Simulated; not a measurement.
# Si2W (I4/mmm): stress along the axis against strain, fitted and tested on a withheld row

System: Si2W (I4/mmm), 2 Si and 1 W in the cell. From the study “Si2W (I4/mmm): modes against uniaxial strain along c”.

Method: DFT PBEsol, scalar-relativistic, plane waves, PAW; PAW set soft_1. Settings shared by all rows: cutoff 420 eV. Spin-orbit coupling is left out, which can matter for the heavy elements here. The PAW files were made for PBE; the program adapts parts of them to the functional of the run, but their partial waves stay those of PBE, an approximation that was not tested in this session. Only the zone centre was solved, so an instability at another wavevector cannot show here.

Stress is positive in compression; energies are extrapolated to zero smearing, and E0 is that at rest; the edges not held and the atoms are relaxed in each cell; all runs use 20×20×20 k points and Methfessel-Paxton smearing of 0.2 eV.

Computed values, one withheld:

```tsv
strain (%)	stress along the axis (GPa)
-4	25.01
-3	17.99
-2	11.50
-1	?
0	0.00
1	-5.05
2	-9.61
3	-13.70
4	-17.38
```

What stress along the axis should the row at strain = -1 % hold? Fit a suitable law to the other rows.

**Law.** Hooke's law makes the stress proportional to the strain at first, and higher-order elasticity bends the line, so a cubic is fitted; stress is positive in compression. In symbols, σ = c0 + c1 x + c2 x² + c3 x³, x in %, with stress along the axis in GPa.

**Fit.** Least squares on 8 rows gives c0 = -0.0096014, c1 = -5.2675, c2 = 0.23909 and c3 = -0.0019021.

```tsv
strain (%)	computed	fit	computed − fit
-4	25.01	25.008	0.002
-3	17.99	17.996	-0.006
-2	11.50	11.497	0.003
0	0.00	-0.010	0.010
1	-5.05	-5.040	-0.010
2	-9.61	-9.603	-0.007
3	-13.70	-13.712	0.012
4	-17.38	-17.376	-0.004
```

The slope at zero strain gives a Young’s modulus of −100 c1 = 527 GPa along c.

**Prediction.** At strain = -1 % the law predicts 5.499 GPa. The computed value is 5.51 GPa, 0.011 above the prediction (0.2 % of it). The row lies between fitted rows, so this is an interpolation. The miss is 1.5 times the rms residual of the fit, 0.007.

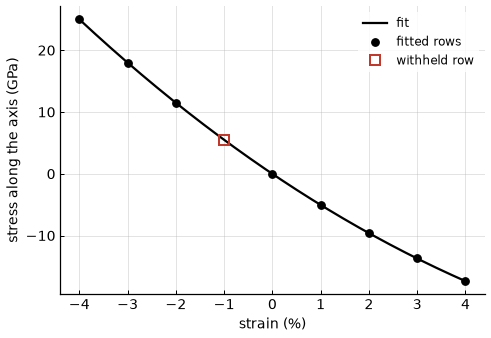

The rows, the fitted law and the withheld row.

Measured cost of this study's runs, whether or not they are used above (PBEsol, Si2W, 3 atoms, cutoff 420 eV), all on 4 threads of Arm Neoverse V1, shared host:

| run | k-mesh | runs | wall time |
| --- | --- | --- | --- |
| cell relaxation | 18×18×18 | 1 | 23 s |
| cell relaxation | 20×20×20 | 9 | 25 to 34 s each |
| DFPT phonons | 20×20×20 | 9 | 91 s to 1.8 min each |

[Logs are printed without paths, hosts, clocks, repeated set-up lines and the standing remarks that a program may print on its own settings, such as how far it seeks lower states.]

[Hosts, paths, dates, database ids (printed as entryN), source tags and the programs' standing remarks are cut or masked in the printed files.]
